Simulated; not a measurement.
# Structure of SbI₃

SbI₃ in the trigonal space group R3̄, with a = 7.422 Å and c = 20.650 Å. Cell and atoms were relaxed with PBEsol.

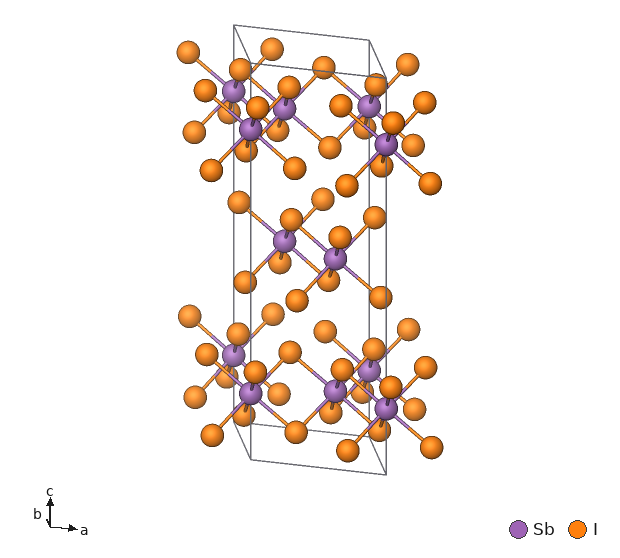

The frame is the conventional cell. Atoms beyond the cell are drawn where they complete the neighbours of those inside.

**By how many I atoms is Sb surrounded, and in which shape?** Six I, at the corners of an octahedron, 3.00–3.03 Å away.

**And seen from I: to which atoms is it bound?** To two Sb.

**Which formula do these two numbers give?** Each Sb has 6 bonds to I and each I has 2 to Sb, so there are 6/2 = 3 I for each Sb: SbI₃.

Measured cost: 8 min on 4 threads of Arm Neoverse V1, shared host (cell relaxation, PBEsol, SbI3, 8 atoms, k-mesh 6×6×6, cutoff 1088.5 eV).
